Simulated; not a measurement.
Elastic-constant calculation, with input and output: Si

System: Si (P6₃/mmc, 2 atoms in the cell).
Method: DFT, PBEsol, all-electron LAPW, scalar-relativistic; elastic constants from stresses of strained cells, no spin polarisation.

The structure derives from an entry of the Crystallography Open Database. It belongs to a series of runs on one base structure; here: ions clamped. Figures and captions count atoms from 1; the log counts them from 0 in places.

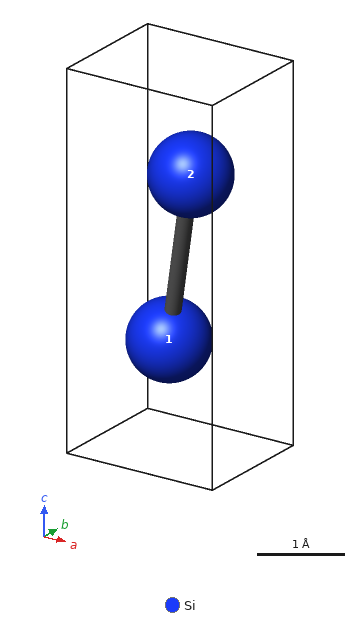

Figure 1. The input geometry (ball-and-stick view of the cell of the calculation, seen slightly off an axis; atoms are numbered from 1 in the order of the input).

### Input
```yaml
crystal:
  lattice:
    - [2.66078696088, 0.0, 0.0]
    - [-1.33039348044, 2.30430910218, 0.0]
    - [0.0, 0.0, 4.55901696556]
  atoms:
    - { symbol: Si, position: [0.333333333333, 0.666666666667, 0.25] }
    - { symbol: Si, position: [0.666666666667, 0.333333333333, 0.75] }
kpoints:
  mp_grid: { grid: [22, 22, 12] }
scf:
  occupations: { method: fermi_dirac, width: 0.1 }
hamiltonian:
  xc: pbesol
  pseudopotentials: { kind: all_electron, lapw: { basis_error: 0.0005 } }
elastic:
  mode: clamped_ion
  stencil: two_point
  amplitude: 0.008
```

Run as:
```bash
dft run input.yaml --threads 1 --pin off --max-ram 2048MiB --backend cpu --events-out ev --progress --plain --runs-dir out
```

### What the program printed
```
LAPW: plane waves up to 6.922 Å⁻¹, error target 5.0e-4 eV per atom; small_component_spin mean_spin; Si in spheres of 1.290 Å, 12 of its electrons in bands, Dirac shells [] (how accurate: hamiltonian.pseudopotentials.lapw.basis_error, Limitations)
Engine: dft, x86_64-unknown-linux-gnu
Pseudopotentials: kind: all_electron
Pseudopotential: Si, LAPW, valence charge 12, lapw/all_electron/scalar/gaussian/Si, Koelling and Harmon's equation, gaussian nucleus
Functional definition: PBEsol
  exchange = pbesol_x
  correlation = pbesol_c
Crystal: 2 atoms, lattice volume = 27.953 Å³
Basis set: ecut = 182.53837624949335 eV, 149 PW (Γ), exchange–correlation at level 2
Bands: 16, of which v1, the nominal top of the filled ones, is band 12 counted from 1 (11 counted from 0)
Symmetry: 24 space group operations
Space group: P63/mmc (ITA 194), of the structure as read, at distance tolerance 3.0e-5 Å
k-points: 364 of 5808
Non-local potential: Si, projectors of the file, none
Initial density: superposition of atomic densities (chi_scale 0.1, normalization cell)
Initial wavefunctions: plane waves of lowest kinetic energy (no species holds an atomic orbital)
Functional: x = pbesol(κ = 0.804, μ = 0.12345679012345678), c = pbesol(β = 0.046)
iter 1 solved again at ethr=9.33e-5 eV; its pass at ethr=1.00e-1 eV (dr2=2.24e-2 eV) is discarded
SCF iter   1: F=—  HF=-15755.237521 eV  |F-HF|=—  |Δ(HF+E_count)|=         —  Δρ=1.24e-2  dr2=2.26e-2  ethr=9.33e-5  ⟨swp⟩=3.0  Hψ=42885  notcnv=0
preconditioner: auto → none  [metal: Δε(μ)=0.010 eV  Ē_g=10.300 eV  σ=0.100 eV  W_gap=0.03  n_scr=2 (ndim 8)  ℏωp=19.9 eV  f_vac=0.000  D(μ)=0.73/eV (n_scr^D=2)  sad-step TF]
SCF iter   2: F=—  HF=-15755.198301 eV  |F-HF|=—  |Δ(HF+E_count)|=   3.92e-2  Δρ=7.23e-3  dr2=8.86e-3  ethr=9.33e-5  ⟨swp⟩=2.0  Hψ=15758  notcnv=0
iter 3 solved again at ethr=1.00e-6 eV; its pass at ethr=3.69e-5 eV (dr2=2.41e-4 eV) is discarded
SCF iter   3: F=—  HF=-15755.189501 eV  |F-HF|=—  |Δ(HF+E_count)|=   8.80e-3  Δρ=1.14e-3  dr2=2.41e-4  ethr=1.00e-6  ⟨swp⟩=2.0  Hψ=27548  notcnv=0
SCF iter   4: F=—  HF=-15755.189510 eV  |F-HF|=—  |Δ(HF+E_count)|=   8.81e-6  Δρ=1.74e-4  dr2=5.57e-6  ethr=1.00e-6  ⟨swp⟩=2.0  Hψ=15757  notcnv=0
SCF iter   5: F=—  HF=-15755.189511 eV  |F-HF|=—  |Δ(HF+E_count)|=   9.90e-7  Δρ=4.36e-6  dr2=3.50e-9  ethr=2.32e-8  ⟨swp⟩=2.0  Hψ=15757  notcnv=0
SCF iter   6: F=—  HF=-15755.189511 eV  |F-HF|=—  |Δ(HF+E_count)|=  4.15e-10  Δρ=5.10e-7  dr2=6.26e-11  ethr=1.46e-11  ⟨swp⟩=3.2  Hψ=17436  notcnv=0
SCF iter   7: F=—  HF=-15755.189511 eV  |F-HF|=—  |Δ(HF+E_count)|=  2.13e-10  Δρ=3.09e-8  dr2=9.78e-14  ethr=1.29e-12 (applied; sched 1.00e-12)  ⟨swp⟩=2.0  Hψ=15757  notcnv=0
SCF iter   8: F=-15755.189511 eV  HF=-15755.189511 eV  |F-HF|=3.64e-12  |Δ(HF+E_count)|=  4.91e-11  Δρ=1.16e-9  dr2=1.09e-16  ethr=1.29e-12 (applied; sched 1.00e-12)  ⟨swp⟩=2.0  Hψ=15757  notcnv=0
SCF 1 converged in 8 iterations: F = -15755.189511 eV  dr2 = 1.09e-16
Crystal: 2 atoms, lattice volume = 27.729 Å³
Basis set: ecut = 183.51845100344906 eV, 149 PW (Γ), exchange–correlation at level 2
Symmetry: 8 space group operations
k-points: 931 of 5808
Initial density: handed on by an earlier stage of this run
Initial wavefunctions: plane waves of lowest kinetic energy (no species holds an atomic orbital; no wavefunctions were taken with the density)
iter 1 solved again at ethr=6.51e-7 eV; its pass at ethr=1.00e-1 eV (dr2=1.56e-4 eV) is discarded
SCF iter   1: F=—  HF=-15755.188595 eV  |F-HF|=—  |Δ(HF+E_count)|=         —  Δρ=7.31e-4  dr2=1.54e-4  ethr=6.51e-7  ⟨swp⟩=4.7  Hψ=128889  notcnv=0
preconditioner: auto → none  [metal: Δε(μ)=0.025 eV  Ē_g=10.334 eV  σ=0.100 eV  W_gap=0.06  n_scr=2 (ndim 8)  ℏωp=19.9 eV  f_vac=0.000  D(μ)=0.73/eV (n_scr^D=2)]
SCF iter   2: F=—  HF=-15755.188537 eV  |F-HF|=—  |Δ(HF+E_count)|=   5.81e-5  Δρ=2.69e-4  dr2=2.02e-5  ethr=6.42e-7  ⟨swp⟩=2.0  Hψ=40176  notcnv=0
iter 3 solved again at ethr=7.81e-11 eV; its pass at ethr=8.42e-8 eV (dr2=1.87e-8 eV) is discarded
SCF iter   3: F=—  HF=-15755.188529 eV  |F-HF|=—  |Δ(HF+E_count)|=   8.28e-6  Δρ=1.22e-5  dr2=1.89e-8  ethr=7.81e-11  ⟨swp⟩=3.2  Hψ=74767  notcnv=0
SCF iter   4: F=—  HF=-15755.188529 eV  |F-HF|=—  |Δ(HF+E_count)|=  3.04e-10  Δρ=1.91e-6  dr2=4.23e-10  ethr=7.81e-11  ⟨swp⟩=2.0  Hψ=40176  notcnv=0
SCF iter   5: F=—  HF=-15755.188529 eV  |F-HF|=—  |Δ(HF+E_count)|=  8.73e-11  Δρ=7.80e-8  dr2=8.23e-13  ethr=1.76e-12  ⟨swp⟩=2.0  Hψ=40176  notcnv=0
SCF iter   6: F=-15755.188529 eV  HF=-15755.188529 eV  |F-HF|=1.82e-11  |Δ(HF+E_count)|=  7.64e-11  Δρ=8.49e-9  dr2=1.13e-14  ethr=1.29e-12 (applied; sched 1.00e-12)  ⟨swp⟩=2.0  Hψ=40176  notcnv=0
SCF 2 converged in 6 iterations: F = -15755.188529 eV  dr2 = 1.13e-14
Crystal: 2 atoms, lattice volume = 28.176 Å³
Basis set: ecut = 181.5712826792408 eV, 149 PW (Γ), exchange–correlation at level 2
iter 1 solved again at ethr=5.85e-7 eV; its pass at ethr=1.00e-1 eV (dr2=1.40e-4 eV) is discarded
SCF iter   1: F=—  HF=-15755.188860 eV  |F-HF|=—  |Δ(HF+E_count)|=         —  Δρ=6.89e-4  dr2=1.40e-4  ethr=5.85e-7  ⟨swp⟩=4.7  Hψ=129064  notcnv=0
preconditioner: auto → none  [metal: Δε(μ)=0.004 eV  Ē_g=10.214 eV  σ=0.100 eV  W_gap=0.01  n_scr=2 (ndim 8)  ℏωp=19.8 eV  f_vac=0.000  D(μ)=0.75/eV (n_scr^D=2)]
SCF iter   2: F=—  HF=-15755.188808 eV  |F-HF|=—  |Δ(HF+E_count)|=   5.20e-5  Δρ=2.56e-4  dr2=1.87e-5  ethr=5.84e-7  ⟨swp⟩=2.0  Hψ=40219  notcnv=0
iter 3 solved again at ethr=8.63e-11 eV; its pass at ethr=7.78e-8 eV (dr2=2.07e-8 eV) is discarded
SCF iter   3: F=—  HF=-15755.188801 eV  |F-HF|=—  |Δ(HF+E_count)|=   7.46e-6  Δρ=1.25e-5  dr2=2.09e-8  ethr=8.63e-11  ⟨swp⟩=3.1  Hψ=74616  notcnv=0
SCF iter   4: F=—  HF=-15755.188801 eV  |F-HF|=—  |Δ(HF+E_count)|=   3.63e-9  Δρ=1.87e-6  dr2=4.21e-10  ethr=8.63e-11  ⟨swp⟩=2.0  Hψ=40219  notcnv=0
SCF iter   5: F=—  HF=-15755.188801 eV  |F-HF|=—  |Δ(HF+E_count)|=  6.00e-11  Δρ=8.37e-8  dr2=8.90e-13  ethr=1.76e-12  ⟨swp⟩=2.0  Hψ=40219  notcnv=0
SCF iter   6: F=-15755.188801 eV  HF=-15755.188801 eV  |F-HF|=7.28e-12  |Δ(HF+E_count)|=  6.00e-11  Δρ=1.21e-8  dr2=2.34e-14  ethr=1.30e-12 (applied; sched 1.00e-12)  ⟨swp⟩=2.0  Hψ=40219  notcnv=0
SCF 3 converged in 6 iterations: F = -15755.188801 eV  dr2 = 2.34e-14
iter 1 solved again at ethr=6.21e-7 eV; its pass at ethr=1.00e-1 eV (dr2=1.49e-4 eV) is discarded
SCF iter   1: F=—  HF=-15755.188619 eV  |F-HF|=—  |Δ(HF+E_count)|=         —  Δρ=7.08e-4  dr2=1.56e-4  ethr=6.21e-7  ⟨swp⟩=4.8  Hψ=50372  notcnv=0
preconditioner: auto → none  [metal: Δε(μ)=0.009 eV  Ē_g=10.325 eV  σ=0.100 eV  W_gap=0.02  n_scr=2 (ndim 8)  ℏωp=19.9 eV  f_vac=0.000  D(μ)=0.76/eV (n_scr^D=2)]
SCF iter   2: F=—  HF=-15755.188557 eV  |F-HF|=—  |Δ(HF+E_count)|=   6.18e-5  Δρ=2.48e-4  dr2=1.88e-5  ethr=6.21e-7  ⟨swp⟩=2.0  Hψ=15736  notcnv=0
iter 3 solved again at ethr=2.92e-11 eV; its pass at ethr=7.84e-8 eV (dr2=7.00e-9 eV) is discarded
SCF iter   3: F=—  HF=-15755.188549 eV  |F-HF|=—  |Δ(HF+E_count)|=   8.07e-6  Δρ=8.47e-6  dr2=7.17e-9  ethr=2.92e-11  ⟨swp⟩=3.5  Hψ=29920  notcnv=0
SCF iter   4: F=—  HF=-15755.188549 eV  |F-HF|=—  |Δ(HF+E_count)|=   6.92e-9  Δρ=9.99e-7  dr2=1.39e-10  ethr=2.92e-11  ⟨swp⟩=2.0  Hψ=15738  notcnv=0
SCF iter   5: F=—  HF=-15755.188549 eV  |F-HF|=—  |Δ(HF+E_count)|=  9.82e-11  Δρ=7.12e-8  dr2=5.03e-13  ethr=1.29e-12 (applied; sched 1.00e-12)  ⟨swp⟩=2.0  Hψ=15736  notcnv=0
SCF iter   6: F=-15755.188549 eV  HF=-15755.188549 eV  |F-HF|=9.09e-12  |Δ(HF+E_count)|=  9.46e-11  Δρ=1.62e-8  dr2=3.24e-14  ethr=1.29e-12 (applied; sched 1.00e-12)  ⟨swp⟩=2.0  Hψ=15736  notcnv=0
SCF 4 converged in 6 iterations: F = -15755.188549 eV  dr2 = 3.24e-14
iter 1 solved again at ethr=6.79e-7 eV; its pass at ethr=1.00e-1 eV (dr2=1.63e-4 eV) is discarded
SCF iter   1: F=—  HF=-15755.188718 eV  |F-HF|=—  |Δ(HF+E_count)|=         —  Δρ=6.96e-4  dr2=1.57e-4  ethr=6.79e-7  ⟨swp⟩=4.7  Hψ=50213  notcnv=0
preconditioner: auto → none  [metal: Δε(μ)=0.010 eV  Ē_g=10.222 eV  σ=0.100 eV  W_gap=0.03  n_scr=2 (ndim 8)  ℏωp=19.8 eV  f_vac=0.000  D(μ)=0.72/eV (n_scr^D=2)]
SCF iter   2: F=—  HF=-15755.188655 eV  |F-HF|=—  |Δ(HF+E_count)|=   6.27e-5  Δρ=2.40e-4  dr2=1.85e-5  ethr=6.54e-7  ⟨swp⟩=2.0  Hψ=15778  notcnv=0
iter 3 solved again at ethr=2.79e-11 eV; its pass at ethr=7.69e-8 eV (dr2=6.70e-9 eV) is discarded
SCF iter   3: F=—  HF=-15755.188647 eV  |F-HF|=—  |Δ(HF+E_count)|=   7.94e-6  Δρ=8.42e-6  dr2=6.82e-9  ethr=2.79e-11  ⟨swp⟩=3.5  Hψ=30124  notcnv=0
SCF iter   4: F=—  HF=-15755.188647 eV  |F-HF|=—  |Δ(HF+E_count)|=   5.23e-9  Δρ=1.04e-6  dr2=1.55e-10  ethr=2.79e-11  ⟨swp⟩=2.0  Hψ=15778  notcnv=0
SCF iter   5: F=—  HF=-15755.188647 eV  |F-HF|=—  |Δ(HF+E_count)|=  1.82e-11  Δρ=3.98e-8  dr2=1.85e-13  ethr=1.30e-12 (applied; sched 1.00e-12)  ⟨swp⟩=2.0  Hψ=15778  notcnv=0
SCF iter   6: F=-15755.188647 eV  HF=-15755.188647 eV  |F-HF|=3.64e-12  |Δ(HF+E_count)|=  1.46e-11  Δρ=7.67e-9  dr2=7.42e-15  ethr=1.30e-12 (applied; sched 1.00e-12)  ⟨swp⟩=2.0  Hψ=15778  notcnv=0
SCF 5 converged in 6 iterations: F = -15755.188647 eV  dr2 = 7.42e-15
Crystal: 2 atoms, lattice volume = 27.952 Å³
Basis set: ecut = 182.54032335146803 eV, 149 PW (Γ), exchange–correlation at level 2
Symmetry: 4 space group operations
k-points: 1531 of 5808
iter 1 solved again at ethr=1.76e-7 eV; its pass at ethr=1.00e-1 eV (dr2=4.23e-5 eV) is discarded
SCF iter   1: F=—  HF=-15755.189361 eV  |F-HF|=—  |Δ(HF+E_count)|=         —  Δρ=4.07e-4  dr2=4.17e-5  ethr=1.76e-7  ⟨swp⟩=5.1  Hψ=226579  notcnv=0
preconditioner: auto → none  [metal: Δε(μ)=0.009 eV  Ē_g=10.274 eV  σ=0.100 eV  W_gap=0.02  n_scr=2 (ndim 8)  ℏωp=19.9 eV  f_vac=0.000  D(μ)=0.74/eV (n_scr^D=2)]
SCF iter   2: F=—  HF=-15755.189348 eV  |F-HF|=—  |Δ(HF+E_count)|=   1.32e-5  Δρ=1.68e-4  dr2=6.91e-6  ethr=1.74e-7  ⟨swp⟩=2.0  Hψ=66073  notcnv=0
iter 3 solved again at ethr=3.31e-11 eV; its pass at ethr=2.88e-8 eV (dr2=7.95e-9 eV) is discarded
SCF iter   3: F=—  HF=-15755.189345 eV  |F-HF|=—  |Δ(HF+E_count)|=   2.40e-6  Δρ=7.94e-6  dr2=8.00e-9  ethr=3.31e-11  ⟨swp⟩=3.0  Hψ=122329  notcnv=0
SCF iter   4: F=—  HF=-15755.189345 eV  |F-HF|=—  |Δ(HF+E_count)|=   2.84e-9  Δρ=1.71e-6  dr2=3.59e-9  ethr=3.31e-11  ⟨swp⟩=2.7  Hψ=67546  notcnv=0
SCF iter   5: F=—  HF=-15755.189345 eV  |F-HF|=—  |Δ(HF+E_count)|=   1.06e-9  Δρ=5.55e-7  dr2=2.88e-10  ethr=1.50e-11  ⟨swp⟩=3.0  Hψ=70679  notcnv=0
SCF iter   6: F=—  HF=-15755.189345 eV  |F-HF|=—  |Δ(HF+E_count)|=  1.18e-10  Δρ=1.23e-7  dr2=8.85e-12  ethr=1.29e-12 (applied; sched 1.20e-12)  ⟨swp⟩=2.4  Hψ=66817  notcnv=0
SCF iter   7: F=—  HF=-15755.189345 eV  |F-HF|=—  |Δ(HF+E_count)|=  5.46e-12  Δρ=2.17e-8  dr2=1.18e-13  ethr=1.29e-12 (applied; sched 1.00e-12)  ⟨swp⟩=2.0  Hψ=66073  notcnv=0
SCF iter   8: F=-15755.189345 eV  HF=-15755.189345 eV  |F-HF|=3.64e-12  |Δ(HF+E_count)|=  1.27e-11  Δρ=1.11e-9  dr2=3.80e-16  ethr=1.29e-12 (applied; sched 1.00e-12)  ⟨swp⟩=2.0  Hψ=66073  notcnv=0
SCF 6 converged in 8 iterations: F = -15755.189345 eV  dr2 = 3.80e-16
iter 1 solved again at ethr=1.83e-7 eV; its pass at ethr=1.00e-1 eV (dr2=4.39e-5 eV) is discarded
SCF iter   1: F=—  HF=-15755.189361 eV  |F-HF|=—  |Δ(HF+E_count)|=         —  Δρ=4.07e-4  dr2=4.17e-5  ethr=1.83e-7  ⟨swp⟩=5.1  Hψ=226455  notcnv=0
SCF iter   2: F=—  HF=-15755.189348 eV  |F-HF|=—  |Δ(HF+E_count)|=   1.32e-5  Δρ=1.68e-4  dr2=6.91e-6  ethr=1.74e-7  ⟨swp⟩=2.0  Hψ=66073  notcnv=0
iter 3 solved again at ethr=3.33e-11 eV; its pass at ethr=2.88e-8 eV (dr2=7.98e-9 eV) is discarded
SCF iter   3: F=—  HF=-15755.189345 eV  |F-HF|=—  |Δ(HF+E_count)|=   2.40e-6  Δρ=7.95e-6  dr2=8.05e-9  ethr=3.33e-11  ⟨swp⟩=3.0  Hψ=122314  notcnv=0
SCF iter   4: F=—  HF=-15755.189345 eV  |F-HF|=—  |Δ(HF+E_count)|=   2.99e-9  Δρ=1.77e-6  dr2=3.82e-9  ethr=3.33e-11  ⟨swp⟩=2.7  Hψ=67691  notcnv=0
SCF iter   5: F=—  HF=-15755.189345 eV  |F-HF|=—  |Δ(HF+E_count)|=   1.19e-9  Δρ=5.42e-7  dr2=2.70e-10  ethr=1.59e-11  ⟨swp⟩=3.0  Hψ=70487  notcnv=0
SCF iter   6: F=—  HF=-15755.189345 eV  |F-HF|=—  |Δ(HF+E_count)|=  1.00e-10  Δρ=1.16e-7  dr2=7.09e-12  ethr=1.29e-12 (applied; sched 1.13e-12)  ⟨swp⟩=2.4  Hψ=66821  notcnv=0
SCF iter   7: F=-15755.189345 eV  HF=-15755.189345 eV  |F-HF|=1.82e-11  |Δ(HF+E_count)|=  3.09e-11  Δρ=2.08e-8  dr2=9.16e-14  ethr=1.29e-12 (applied; sched 1.00e-12)  ⟨swp⟩=2.0  Hψ=66073  notcnv=0
SCF 7 converged in 7 iterations: F = -15755.189345 eV  dr2 = 9.16e-14
SCF converged after 8 iterations
Free energy (F): -15755.189511 eV
Harris-Foulkes:  -15755.189511 eV  (|F-HF|=3.64e-12)
Internal energy: -15755.164723 eV  (E = F + TS)
E sigma→0 (E₀):  -15755.177117 eV
Entropy (-TS):   -0.024788 eV (-12.394 meV/atom)
Fermi energy:    12.938478 eV
--- Per-component energies (eV) ---
  E_band       = -1361.995179
  E_kinetic    = 15795.450367
  E_xc         = -1108.039527
  E_electrostatic = -30442.575564  (all electrons and nuclei)
  E_smearing   = -0.024788  (= −TS)
  E_closure    = 0.000000  (closes the sum)
  E_atoms      = -15744.421745  (free atoms, spherical and without spin; not in F)
  Σ components = -15755.189511   (vs F -15755.189511, Δ=0.00e0)
  Basis errors (estimates in eV, not in F): energy 1.9e-4 per atom: plane waves 1.8e-4 (9.6e-5 summed), levels above the bands 2.2e-19, relativity 3.0e-9, radial functions 5.7e-6, core shells 8.3e-14; eigenvalues (radial functions only) 5.4e-7; not estimated: angular momenta, meshes, grids; target (lapw.basis_error) 5.0e-4; muffin-tin radii Si 1.290 Å
--- Forces (eV/Å), atoms counted from 1 ---
  atom   1  Si     0.00000000    -0.00000000     0.00000000
  atom   2  Si    -0.00000000     0.00000000     0.00000000
  max |Σ_I F_I| component: 0.00e0 eV/Å
--- Stress (GPa, compression-positive) ---
        0.046539       0.000000       0.000000
        0.000000       0.046539       0.000000
        0.000000       0.000000       0.042821
  P = ⅓ Tr σ = 0.0453 GPa (0.453 kbar)
--- Band table (eV; the first three rows and the last of 364) ---
  k-point 0: bands = ["-121.4517", "-121.4507", "-77.7496", "-77.7417", "-77.7371", "-77.7371", "-77.7360", "-77.7360", "-1.8524", "4.5375", "5.5395", "22.1515", "22.1515", "23.3310", "23.3725", "23.3725"]
  k-point 1: bands = ["-121.4517", "-121.4507", "-77.7494", "-77.7418", "-77.7371", "-77.7371", "-77.7360", "-77.7360", "-1.8039", "3.8492", "6.3152", "21.8480", "22.1903", "22.1903", "23.4102", "23.4102"]
  k-point 2: bands = ["-121.4517", "-121.4508", "-77.7490", "-77.7422", "-77.7371", "-77.7371", "-77.7361", "-77.7361", "-1.6586", "2.9066", "7.5199", "20.1197", "22.3065", "22.3065", "23.5201", "23.5201"]
  k-point 363: bands = ["-121.4499", "-121.4499", "-77.7461", "-77.7461", "-77.7430", "-77.7430", "-77.7415", "-77.7415", "7.8603", "7.8603", "8.9831", "8.9831", "9.4865", "9.4865", "19.8593", "19.8593"]
--- Elastic constants: 3 strain directions × 2 members + reference (group order 24) ---
  dense FFT box of the reference and of every strained cell: 12×12×24
  strains applied: 11, 33, 23; error gains: componentwise 1.00 (the most a stress slope's error grows in a printed constant), spectral 1.41 (1 for all six strains in a standard setting)
  C = ∂σ_k/∂η_j (tension-positive GPa; Voigt order 11 22 33 23 13 12):
       150.124     99.080     47.706      0.000      0.000      0.000
        99.080    150.124     47.706      0.000      0.000      0.000
        47.319     47.319    161.636      0.000      0.000     -0.000
         0.000      0.000      0.000     29.119      0.000      0.000
         0.000      0.000      0.000      0.000     29.119      0.000
         0.000     -0.000     -0.000      0.000      0.000     25.522
  reference stress σ⁰ (GPa):     -0.047     -0.047     -0.043      0.000      0.000     -0.000
  no Pulay correction (none for the plane-wave cutoff is built on LAPW): the batch's stresses and constants are at fixed plane waves
  C* (energy form; C + prestress term) asymmetry max|C*_kj − C*_jk| = 3.833e-1 GPa — a small one proves nothing (zero by symmetry where the batch's group is 432, −43m or m−3m); a large one is finite-difference/SCF noise where every solve meets its electron count
  moduli (Voigt/Reuss/Hill, GPa): K = 94.45/93.52/93.99   G = 34.60/30.69/32.65   E = 87.78   ν = 0.344
  mechanically stable: yes (min eigenvalue of sym C = 25.52 GPa)
  where every solve meets its electron count the energy-path curvature estimates C_jj along a normal strain and C_jj − ¼(σ⁰_aa + σ⁰_bb) along a shear (ab), closely only under elastic.basis: deformed
  strain η (Voigt 11):  stress-route row diagonal C_11 = 150.12 GPa, energy-path curvature d²(F+E_count)/dδ²/Ω₀ = 151.57 GPa
         δ    σ_11 (GPa)             F (eV)   n_scf  n_hpsi   n_pw
    -8.000e-3      -1.3955      -15755.1885291       6  375830    164
     8.000e-3       1.0064      -15755.1888010       6  376032    164
  strain η (Voigt 33):  stress-route row diagonal C_33 = 161.64 GPa, energy-path curvature d²(F+E_count)/dδ²/Ω₀ = 163.57 GPa
         δ    σ_33 (GPa)             F (eV)   n_scf  n_hpsi   n_pw
    -8.000e-3      -1.3133      -15755.1885490       6  147720    164
     8.000e-3       1.2728      -15755.1886471       6  147951    164
  strain η (Voigt 23):  stress-route row diagonal C_44 = 29.12 GPa, energy-path curvature d²(F+E_count)/dδ²/Ω₀ = 29.72 GPa
         δ    σ_23 (GPa)             F (eV)   n_scf  n_hpsi   n_pw
    -8.000e-3      -0.2330      -15755.1893453       8  770981    164
     8.000e-3       0.2330      -15755.1893453       7  704754    164
```

### File elastic.tsv
```
# convention: tension-positive GPa; Voigt order 11 22 33 23 13 12; engineering shear strains; stresses and constants hold the Pulay correction, whose part of sigma0, of c and of each member's stress the lines and columns named pulay_correction_..._gpa give (of
# sigma0_gpa = -4.6538726756e-2 -4.6538726756e-2 -4.2820970421e-2 0.0000000000e0 0.0000000000e0 -2.2234667357e-15
# pulay_correction_withheld = augmented_plane_waves
# c_energy_asymmetry_gpa = 3.8333547569e-1
# group_order = 24
# error_gain_componentwise = 1.0000000000e0	error_gain_spectral = 1.4142135624e0
# k_voigt_gpa = 9.4454808258e1	k_reuss_gpa = 9.3522529410e1	k_hill_gpa = 9.3988668834e1
# g_voigt_gpa = 3.4603838529e1	g_reuss_gpa = 3.0694823307e1	g_hill_gpa = 3.2649330918e1
# youngs_gpa = 8.7783401115e1	poisson = 3.4433690748e-1
# min_eigenvalue_gpa = 2.5521809261e1	stable = true
# k	c_k1_gpa	c_k2_gpa	c_k3_gpa	c_k4_gpa	c_k5_gpa	c_k6_gpa	c_energy_k1_gpa	c_energy_k2_gpa	c_energy_k3_gpa	c_energy_k4_gpa	c_energy_k5_gpa	c_energy_k6_gpa	pulay_correction_c_k1_gpa	pulay_correction_c_k2_gpa	pulay_correction_c_k3_gpa	pulay_correction_c_k4_gpa	pu
```

### Summary

- outcome: converged
- space group (tolerance 0.01 Å): P6₃/mmc (194)
- electrons in bands (core shells apart): 24
- free energy: −15755.1895 eV
- Fermi energy: 12.938 eV
- pressure: 0.05 GPa
- largest force (length of the vector): under 0.001 eV/Å
- hardware: 1 thread of Intel Xeon (Sapphire Rapids), 32 GiB of memory available, shared host
- wall time: 4.7 min
- peak memory: 1.4 GiB
